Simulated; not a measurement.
# SnS2 (P-3m1): converging the G0W0 gap

Wanted: a G0W0 gap for SnS2 (P-3m1) that is converged in bands and cutoff, or an estimate of the limit.

Program: an electronic-structure code. Level of theory: G0W0 on PBE, plane waves, PAW. Results are calculated unless marked as measured.

## Step 1: Starting point

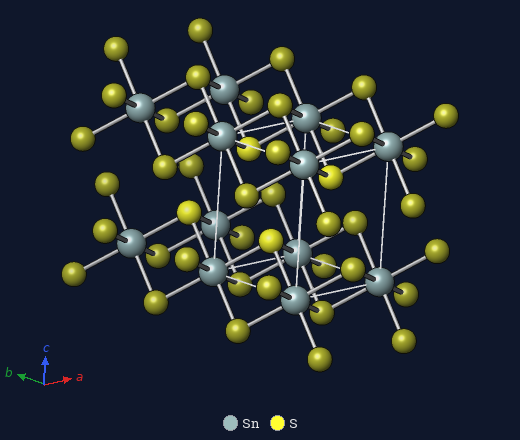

The cell as given, from a free direction (tin teal, sulfur yellow). 1×2×1 cells are drawn. Some periodic images of atoms are drawn too.

Geometry: measured lattice cell, ions relaxed with PBE; the structure entry is the Materials Project's. The runs that relaxed it are not among those shown. The default PAW set here is soft_2. Its files were made with PBE.

## Step 2: 71 empty bands, screening to 60 eV

Now the one-shot GW correction: screening in the RPA, then the self-energy of the levels asked for.

input.yaml

```yaml
crystal:
  lattice:
    - [3.6456, 0.0, 0.0]
    - [-1.8228, 3.157182, 0.0]
    - [0.0, 0.0, 5.8934]
  atoms:
    - { symbol: Sn, position: [0.0, 0.0, 0.0] }
    - { symbol: S, position: [0.3333333333, 0.6666666667, 0.252241485] }
    - { symbol: S, position: [0.6666666667, 0.3333333333, 0.747758515] }
kpoints:
  mp_grid: { grid: [6, 6, 4] }
hamiltonian:
  xc: pbe
scf:
  occupations: { method: fixed }
gw:
  n_empty_bands: 71
  ecut_chi: 60
  qp_bands: [v2, c2]
  qp_kpoints: band_edges
  screening: { model: contour_deformation }
```

Command:

```sh
dft run input.yaml --threads 3 --pin off --max-ram 92160MiB --backend cuda --events-out ev --progress --plain --runs-dir out --devices 1 --max-vram 13GiB
```

Numbers of over 12 decimals in the logs are rounded to 6 here.

The program printed:

```text
GPUs: using 1 of 1 available (devices: 1).
Engine: dft, x86_64-unknown-linux-gnu
Pseudopotentials: kind: paw
Pseudopotential: Sn, paw, valence charge 14, recommended cutoff 420 eV (normal), Sn.paw
Pseudopotential: S, paw, valence charge 6, recommended cutoff 420 eV (normal), S.paw
Functional definition: PBE
  parameter kappa = 0.804
  parameter beta = 0.066725
  exchange = pbe_x(kappa = kappa, mu = beta*pi^2/3)
  correlation = pbe_c(beta = beta)
device memory: the entry about to start is reckoned to put 0.6 GiB on a device that reports 32.0 GiB free (of which the cap on the GPU budget leaves the run 13.0 GiB)
GPU FFT provider: cuFFT
GPU libraries: cuBLAS 13.8.2, cuFFT 12.4.0, cuSOLVER 12.3.4
Crystal: 3 atoms, lattice volume = 67.832 Å³
Basis set: ecut = 420 eV, 1315 PW (Γ)
Bands: 17, of which v1, the nominal top of the filled ones, is band 13 counted from 1 (12 counted from 0)
Symmetry: 12 space group operations
Space group: P-3m1 (ITA 164), of the structure as read, at distance tolerance 4.1e-5 Å
k-points: 24 of 144
Non-local potential: Sn, projectors of the file, l = 0: 2, l = 1: 2, l = 2: 2, l = 3: 2
Non-local potential: S, projectors of the file, l = 0: 2, l = 1: 2, l = 2: 2
PAW form: soft (Blöchl's): semilocal exchange-correlation on the pseudo side does not see the compensation charge
PAW one-centre angular grid: Sn, 590 points (default); XC on 64 Gauss nodes
PAW one-centre angular grid: S, 110 points (default); XC on 64 Gauss nodes
Initial density: superposition of atomic densities (neutral atoms: chi_scale 0, normalization atom), corrected by the library's trained network
Initial wavefunctions: pseudopotential atomic-orbital guess
GPU buffer pool allocated for 25000 grid points (all kernels)
GPU transforms: local potential and band sums: pruned to the plane-wave sphere, on 25×25×40
Functional: x = pbe(κ = 0.804, μ = 0.219515), c = pbe(β = 0.066725)
SCF iter   1: F=—  HF=-7829.408955 eV  |F-HF|=—  |Δ(HF+E_count)|=         —  Δρ=1.10e-3  dr2=6.12e-4  ethr=1.77e-3  ⟨swp⟩=5.0  Hψ=1925  notcnv=0  defer=43
preconditioner: auto → Resta (q_TF=auto, 2.325 Å⁻¹)  ε∞=3.0  [insulator: Δε(μ)=1.452 eV  Ē_g=16.057 eV  n_scr=22 (ndim 8)  ℏωp=23.0 eV  f_vac=0.022  ε∞_Penn≈3.0]
SCF iter   2: F=—  HF=-7829.408460 eV  |F-HF|=—  |Δ(HF+E_count)|=   4.95e-4  Δρ=5.92e-4  dr2=2.39e-4  ethr=2.35e-6  ⟨swp⟩=2.0  Hψ=963  notcnv=0  defer=45
SCF iter   3: F=—  HF=-7829.408638 eV  |F-HF|=—  |Δ(HF+E_count)|=   1.79e-4  Δρ=3.74e-4  dr2=6.76e-5  ethr=9.21e-7  ⟨swp⟩=2.0  Hψ=771  notcnv=0  defer=45
SCF iter   4: F=—  HF=-7829.408602 eV  |F-HF|=—  |Δ(HF+E_count)|=   3.63e-5  Δρ=1.52e-4  dr2=1.18e-5  ethr=2.60e-7  ⟨swp⟩=2.0  Hψ=537  notcnv=0  defer=43
SCF iter   5: F=—  HF=-7829.408599 eV  |F-HF|=—  |Δ(HF+E_count)|=   3.23e-6  Δρ=4.28e-5  dr2=2.23e-6  ethr=4.54e-8  ⟨swp⟩=2.0  Hψ=720  notcnv=0  defer=45
SCF iter   6: F=—  HF=-7829.408598 eV  |F-HF|=—  |Δ(HF+E_count)|=   5.46e-7  Δρ=2.13e-5  dr2=3.34e-7  ethr=8.59e-9  ⟨swp⟩=2.0  Hψ=500  notcnv=0  defer=45
SCF iter   7: F=-7829.408598 eV  HF=-7829.408598 eV  |F-HF|=1.43e-8  |Δ(HF+E_count)|=   9.89e-8  Δρ=5.03e-6  dr2=1.80e-8  ethr=3.85e-10  ⟨swp⟩=6.7  Hψ=1771  notcnv=0
SCF 1 converged in 7 iterations: F = -7829.408598 eV  dr2 = 1.80e-8
  greatest PAW one-centre occupation: 0.993 electrons in one spin orbital (limit 2), on the Sn atom at site 0 (counted from 0), in its partial waves of l = 2
device memory: the entry about to start is reckoned to put 0.7 GiB on a device that reports 31.9 GiB free (of which the cap on the GPU budget leaves the run 13.0 GiB)
NSCF: frozen V_eff on 24 k-points, pencils in batches of 32, up to order 68
the band table was solved once the SCF had ended and its energy, with any forces and stress, was formed, with the checks that follow a solve (2302 applications of the Hamiltonian). They found nothing against the state; the energy, forces and stress were not computed again (output.eigenvalues in the input reference)
device memory: the entry about to start is reckoned to put 1.9 GiB on a device that reports 32.0 GiB free (of which the cap on the GPU budget leaves the run 13.0 GiB)
NSCF: frozen V_eff on 24 k-points, pencils in batches of 32, up to order 356
G₀W₀ screening: q 1/24
[... further progress lines ...]
SCF converged after 7 iterations
Free energy (F): -7829.408598 eV
Harris-Foulkes:  -7829.408598 eV  (|F-HF|=1.43e-8)
Internal energy: -7829.408598 eV  (E = F + TS)
E sigma→0 (E₀):  -7829.408598 eV
Fermi energy:    6.525450 eV
--- Per-component energies (eV) ---
  E_band       = -118.124341
  E_kinetic    = 400.960484
  E_local      = -1575.140173  (includes V_loc(G=0)·N_el)
  E_nonlocal   = 27.063893
  E_hartree    = 836.497943
  E_xc         = -574.902240
  E_vxc        = -269.018246  (∫ρ·V_xc dr)
  E_paw        = -5343.277176  (= ΣΔE_a)
  E_vpaw       = -374.987348  (= ΣTr[D̂ρ^β])
  E_aug_tail   = 0.000003  (compensation charges beyond the density's cutoff)
  E_ewald      = -1600.611332
  E_smearing   = -0.000000  (= −TS)
  E_closure    = 0.000000  (closes the sum)
  Σ components = -7829.408598   (vs F -7829.408598, Δ=0.00e0)
--- Band table (eV; the first three rows and the last of 24) ---
  k-point 0: bands = [... 9 lower, 5.9462, 6.2068, 6.2068, 6.5255, 8.4561, 10.2356, 11.9968, 11.9968]
  k-point 1: bands = [... 9 lower, 5.8910, 5.8910, 6.2874, 6.2874, 9.1697, 10.2753, 11.8610, 11.8610]
  k-point 2: bands = [... 9 lower, 5.8525, 5.8525, 6.3517, 6.3517, 9.6553, 10.3035, 11.7337, 11.7337]
  k-point 23: bands = [... 9 lower, 2.4951, 2.9754, 6.1881, 6.1881, 9.5320, 11.8056, 11.8056, 13.5508]
--- G₀W₀: contour deformation, 6 samples at zero and on the imaginary axis and 2 off it, 144 q-points, 71 empty bands' worth ---
  eigenvalues of the whole cell's RPA ε∞ on this k-mesh (on a slab, of 1 + 4πα/V) = 6.0926, 8.7482, 8.7482; static W/v taken at q = 0 is 0.124973
  gw.qp_kpoints: band_edges: 21 of 24 stored k-points solved, in 1 pass; an edge of the gap read off the rows below is read off those points alone
    valence top: of the k-points left out ik 16 came nearest to being solved in a further pass, in band 13 (counted from 1, as in the quasiparticle table): it holds the edge there only if its correction is more favourable than any solved in that band by at least 0.682 eV; those differ by 0.175 eV
    conduction bottom: of the k-points left out ik 17 came nearest to being solved in a further pass, in band 14 (counted from 1, as in the quasiparticle table): it holds the edge there only if its correction is more favourable than any solved in that band by at least 0.717 eV; those differ by 0.219 eV
    ik  band        ε_KS         Σx   Σc(E_QP)       V_xc       Z   E_QP_lin       E_QP  E_QP is
     0    12      6.2068   -18.2906     2.3018   -15.8787  0.7397     6.0965     6.0967  root
     0    13      6.5255   -18.4368     2.5172   -15.7734  0.7410     6.3789     6.3793  root
     0    14      8.4561   -11.7453    -3.1335   -15.5567  0.7854     9.1394     9.1340  root
     0    15     10.2356    -7.8060    -3.8583   -12.1892  0.7929    10.7649    10.7604  root
     1    12      6.2874   -18.3270     2.2630   -15.9604  0.7418     6.1835     6.1837  root
     1    13      6.2874   -18.3270     2.2630   -15.9604  0.7418     6.1835     6.1837  root
     1    14      9.1697   -12.2239    -3.1919   -16.1490  0.7741     9.9116     9.9029  root
     1    15     10.2753    -7.9555    -3.8707   -12.3630  0.7919    10.8170    10.8122  root
     2    12      6.3517   -18.3712     2.2352   -16.0378  0.7429     6.2534     6.2536  root
     2    13      6.3517   -18.3712     2.2352   -16.0378  0.7429     6.2534     6.2536  root
     2    14      9.6553   -12.1583    -3.4706   -16.4259  0.7659    10.4659    10.4521  root
     2    15     10.3035    -8.1005    -3.8753   -12.5179  0.7919    10.8504    10.8456  root
     3    12      6.4371   -18.3437     2.2549   -15.9911  0.7435     6.3393     6.3395  root
     3    13      6.4931   -18.3631     2.4931   -15.7155  0.7407     6.3381     6.3386  root
     3    14      9.4019   -12.1168    -3.3574   -16.2681  0.7619    10.2091    10.1958  root
     3    15     11.0290    -8.1091    -4.0167   -12.7070  0.7828    11.6141    11.6101  root
     4    12      5.8477   -18.1107     2.6612   -15.2518  0.7328     5.6491     5.6500  root
     4    13      6.2800   -18.2368     2.3259   -15.7950  0.7406     6.1639     6.1641  root
     4    14      9.2099   -11.6121    -3.3033   -15.6763  0.7665     9.9813     9.9707  root
     4    15     11.3122    -8.3806    -4.0980   -13.1096  0.7762    11.9468    11.9431  root
     5    12      5.4450   -17.7753     2.5698   -15.0066  0.7288     5.2449     5.2461  root
     5    13      6.2777   -18.1892     2.2979   -15.7732  0.7408     6.1593     6.1596  root
     5    14      9.3551   -11.4485    -3.4002   -15.6186  0.7653    10.1371    10.1249  root
     5    15     11.3960    -8.7748    -4.1149   -13.5429  0.7745    12.0516    12.0491  root
[...]
21    12      5.1055   -17.3829     2.9116   -14.1983  0.7055     4.8302     4.8325  root
    21    13      5.1055   -17.3829     2.9116   -14.1983  0.7055     4.8302     4.8325  root
    21    14      8.4918   -10.5494    -3.1207   -14.3196  0.7709     9.1473     9.1414  root
    21    15     13.3945    -9.1697    -4.7303   -14.6995  0.7303    14.2184    14.1941  root
    23    12      6.1881   -18.2315     2.4889   -15.5682  0.7373     6.0131     6.0137  root
    23    13      6.1881   -18.2315     2.4889   -15.5682  0.7373     6.0131     6.0137  root
    23    14      9.5320   -11.8486    -3.6133   -16.2970  0.7468    10.3905    10.3671  root
    23    15     11.8056    -7.6780    -4.0951   -12.3767  0.7892    12.4117    12.4092  root
```

Run time: 21 s. Hardware: 1 × NVIDIA H100 80GB HBM3 (shared by 6 runs) with 3 threads of AMD EPYC 7R13 (Zen 3), shared host; peak memory 1.1 GiB; 26 s of CPU time.

The column dr2 measures how far the density is from self-consistency, as an energy; F and HF (Harris–Foulkes) agree once it is small.

Numbers from this step:

```yaml
bands_summed: 84
rpa_eps_infinity_on_this_mesh_eigenvalues: 6.093, 8.748, 8.748
plane_waves_in_the_screening_matrix: 67
q_points_in_the_mesh: 144
g0w0_gap_on_the_mesh: 2.215 eV
k_of_the_valence_top: 0, 0, 0
k_of_the_conduction_bottom: 0, -0.5, 0.25
starting_gap_on_the_mesh: 1.453 eV
z_at_the_valence_top: 0.7410
z_at_the_conduction_bottom: 0.7771
least_direct_g0w0_gap_on_the_computed_points: 2.662 eV
```

The gap on the mesh goes from 1.45 eV to 2.21 eV, a correction of +0.76 eV. Between the two edge states, bare exchange in place of the xc potential would open the gap by 6.28 eV, and correlation takes back 5.52 eV.

## Step 3: 202 empty bands, screening to 120 eV

Bands and screening cutoff are moved together, since each hides the error of the other.

input.yaml: that of step 2 with these lines changed.

```diff
@@ -16,4 +16,4 @@
 gw:
-  n_empty_bands: 71
-  ecut_chi: 60
+  n_empty_bands: 202
+  ecut_chi: 120
   qp_bands: [v2, c2]
```

The program printed:

```text
GPUs: using 1 of 1 available (devices: 1).
[...]
GPU FFT provider: cuFFT
GPU libraries: cuBLAS 13.8.2, cuFFT 12.4.0, cuSOLVER 12.3.4
Crystal: 3 atoms, lattice volume = 67.832 Å³
Basis set: ecut = 420 eV, 1315 PW (Γ)
Bands: 17, of which v1, the nominal top of the filled ones, is band 13 counted from 1 (12 counted from 0)
Symmetry: 12 space group operations
[...]
k-points: 24 of 144
[...]
GPU buffer pool allocated for 25000 grid points (all kernels)
[...]
SCF iter   1: F=—  HF=-7829.408955 eV  |F-HF|=—  |Δ(HF+E_count)|=         —  Δρ=1.10e-3  dr2=6.12e-4  ethr=1.77e-3  ⟨swp⟩=5.0  Hψ=1925  notcnv=0  defer=43
[...]
SCF iter   7: F=-7829.408598 eV  HF=-7829.408598 eV  |F-HF|=1.43e-8  |Δ(HF+E_count)|=   9.89e-8  Δρ=5.03e-6  dr2=1.80e-8  ethr=3.85e-10  ⟨swp⟩=6.7  Hψ=1771  notcnv=0
SCF 1 converged in 7 iterations: F = -7829.408598 eV  dr2 = 1.80e-8
[...]
NSCF: frozen V_eff on 24 k-points, pencils in batches of 32, up to order 68
[...]
NSCF: frozen V_eff on 24 k-points
G₀W₀ screening: q 1/24
[... further progress lines ...]
SCF converged after 7 iterations
Free energy (F): -7829.408598 eV
[...]
Internal energy: -7829.408598 eV  (E = F + TS)
E sigma→0 (E₀):  -7829.408598 eV
Fermi energy:    6.525450 eV
[...]
--- Band table (eV; the first three rows and the last of 24) ---
  k-point 0: bands = [... 9 lower, 5.9462, 6.2068, 6.2068, 6.5255, 8.4561, 10.2356, 11.9968, 11.9968]
  k-point 1: bands = [... 9 lower, 5.8910, 5.8910, 6.2874, 6.2874, 9.1697, 10.2753, 11.8610, 11.8610]
  k-point 2: bands = [... 9 lower, 5.8525, 5.8525, 6.3517, 6.3517, 9.6553, 10.3035, 11.7337, 11.7337]
  k-point 23: bands = [... 9 lower, 2.4951, 2.9754, 6.1881, 6.1881, 9.5320, 11.8056, 11.8056, 13.5508]
[...]
bands read: the sum over 215 bands ends inside a degenerate multiplet in 2 slots, whose members it reads at an even weight; the widest, k=21: bands 215 to 216 (counted from 1) at 1/2 each
[...]
0    12      6.2068   -18.2906     1.9483   -15.8787  0.7332     5.7384     5.7432  root
     0    13      6.5255   -18.4368     2.1353   -15.7734  0.7348     5.9918     5.9973  root
     0    14      8.4561   -11.7453    -3.5156   -15.5567  0.7801     8.7527     8.7518  root
     0    15     10.2356    -7.8060    -4.1450   -12.1892  0.7899    10.4745    10.4737  root
     1    12      6.2874   -18.3270     1.9039   -15.9604  0.7352     5.8202     5.8247  root
     1    13      6.2874   -18.3270     1.9039   -15.9604  0.7352     5.8202     5.8247  root
     1    14      9.1697   -12.2239    -3.5948   -16.1490  0.7686     9.5015     9.5000  root
     1    15     10.2753    -7.9555    -4.1634   -12.3630  0.7889    10.5203    10.5194  root
[...]
23    12      6.1881   -18.2315     2.1369   -15.5682  0.7312     5.6555     5.6618  root
    23    13      6.1881   -18.2315     2.1369   -15.5682  0.7312     5.6555     5.6618  root
    23    14      9.5320   -11.8486    -4.0087   -16.2970  0.7406     9.9774     9.9717  root
    23    15     11.8056    -7.6780    -4.3996   -12.3767  0.7817    12.1064    12.1047  root
```

Wall time 32 s (1 × NVIDIA H100 80GB HBM3 (shared by 6 runs) with 3 threads); peak memory 1.4 GiB; 59 s of CPU time.

Numbers from this step:

```
bands summed                                 : 215
RPA ε∞ on this mesh (eigenvalues)            : 6.073, 8.598, 8.598
plane waves in the screening matrix          : 197
q-points in the mesh                         : 144
G0W0 gap on the mesh                         : 2.252 eV
k of the valence top                         : 0, 0, 0
k of the conduction bottom                   : 0, -0.5, 0.25
starting gap on the mesh                     : 1.453 eV
Z at the valence top                         : 0.7348
Z at the conduction bottom                   : 0.7726
least direct G0W0 gap on the computed points : 2.663 eV
```

Against the run with 6×6×4 mesh, 71 empty bands, screening to 60 eV, the gap moves by +0.04 eV.

## Step 4: 435 empty bands, screening to 200 eV

input.yaml: that of step 3 with these lines changed.

```diff
@@ -16,4 +16,4 @@
 gw:
-  n_empty_bands: 202
-  ecut_chi: 120
+  n_empty_bands: 435
+  ecut_chi: 200.0
   qp_bands: [v2, c2]
```

The program printed:

```text
GPUs: using 1 of 1 available (devices: 1).
[...]
GPU FFT provider: cuFFT
GPU libraries: cuBLAS 13.8.2, cuFFT 12.4.0, cuSOLVER 12.3.4
Crystal: 3 atoms, lattice volume = 67.832 Å³
Basis set: ecut = 420 eV, 1315 PW (Γ)
Bands: 17, of which v1, the nominal top of the filled ones, is band 13 counted from 1 (12 counted from 0)
Symmetry: 12 space group operations
[...]
k-points: 24 of 144
[...]
1    15     10.2753    -7.9555    -4.2953   -12.3630  0.7884    10.3878    10.3875  root
[...]
23    12      6.1881   -18.2315     1.9668   -15.5682  0.7301     5.4801     5.4917  root
    23    13      6.1881   -18.2315     1.9668   -15.5682  0.7301     5.4801     5.4917  root
    23    14      9.5320   -11.8486    -4.2206   -16.2970  0.7395     9.7614     9.7599  root
    23    15     11.8056    -7.6780    -4.5343   -12.3767  0.7833    11.9703    11.9700  root
[key lines of the parts left out:]
SCF converged after 7 iterations
Free energy (F): -7829.408598 eV
Fermi energy:    6.525450 eV
```

It took 60 s on 1 × NVIDIA H100 80GB HBM3 (shared by 6 runs) with 3 threads; peak memory 2.1 GiB.

Numbers from this step:

* bands summed: 448
* RPA ε∞ on this mesh (eigenvalues): 6.072, 8.590, 8.590
* plane waves in the screening matrix: 415
* G0W0 gap on the mesh: 2.251 eV
* k of the valence top: 0, 0, 0
* k of the conduction bottom: 0, -0.5, 0.25
* starting gap on the mesh: 1.453 eV
* least direct G0W0 gap on the computed points: 2.650 eV

Against the run with 6×6×4 mesh, 202 empty bands, screening to 120 eV, the gap moves by −0.0005 eV.

## Step 5: Changing the k mesh: 6×6×2 mesh, 202 empty bands, screening to 120 eV

Only the mesh changes. It samples the long-range screening, which converges on its own terms. Bands and cutoff differ from the step before, so it is read against an earlier run that matches them.

input.yaml: that of step 4 with these lines changed.

```diff
@@ -10,3 +10,3 @@
 kpoints:
-  mp_grid: { grid: [6, 6, 4] }
+  mp_grid: { grid: [6, 6, 2] }
 hamiltonian:
@@ -16,4 +16,4 @@
 gw:
-  n_empty_bands: 435
-  ecut_chi: 200.0
+  n_empty_bands: 202
+  ecut_chi: 120
   qp_bands: [v2, c2]
```

The program printed:

```text
GPUs: using 1 of 1 available (devices: 1).
[...]
GPU FFT provider: cuFFT
GPU libraries: cuBLAS 13.8.2, cuFFT 12.4.0, cuSOLVER 12.3.4
Crystal: 3 atoms, lattice volume = 67.832 Å³
Basis set: ecut = 420 eV, 1315 PW (Γ)
Bands: 17, of which v1, the nominal top of the filled ones, is band 13 counted from 1 (12 counted from 0)
Symmetry: 12 space group operations
[...]
k-points: 14 of 72
[...]
1    15     10.3031    -8.1187    -4.1580   -12.5173  0.7891    10.5445    10.5437  root
[...]
13    12      6.1863   -18.2801     2.1848   -15.5683  0.7296     5.6528     5.6593  root
    13    13      6.1863   -18.2801     2.1848   -15.5683  0.7296     5.6528     5.6593  root
    13    14      9.5310   -11.8281    -4.0327   -16.2975  0.7393     9.9736     9.9677  root
    13    15     11.8046    -7.6277    -4.4475   -12.3770  0.7881    12.1075    12.1064  root
[key lines of the parts left out:]
SCF converged after 7 iterations
Free energy (F): -7829.413994 eV
Fermi energy:    6.523252 eV
```

The job ended after 12 s (1 × NVIDIA H100 80GB HBM3 (shared by 6 runs) with 3 threads; peak memory 1.2 GiB).

Numbers from this step:

```
bands summed                                 : 215
RPA ε∞ on this mesh (eigenvalues)            : 5.673, 8.567, 8.567
plane waves in the screening matrix          : 197
G0W0 gap on the mesh                         : 2.280 eV
k of the valence top                         : 0, 0, 0
k of the conduction bottom                   : 0, -0.5, -0.5
starting gap on the mesh                     : 1.469 eV
least direct G0W0 gap on the computed points : 2.757 eV
```

Against the run with 6×6×4 mesh, 202 empty bands, screening to 120 eV, the gap moves by +0.03 eV. A band edge is found at another k point on this mesh.

(Part 1 of 2 ends here.)

[Paths, hosts, dates, memory and timing lines, banners, echoed tables and standing remarks are left out of the program output.]

[Logs are printed without paths, hosts, clocks, repeated set-up lines and the standing remarks that a program may print on its own settings, such as how far it seeks lower states.]

[Runs of the session that timed out or met a known fault of the program may be left out.]

[Cells called generated may have been cut or substituted from an entry of the Crystallography Open Database or the Materials Project.]

[Hosts, paths, dates, database ids (printed as entryN), source tags and the programs' standing remarks are cut or masked in the printed files.]
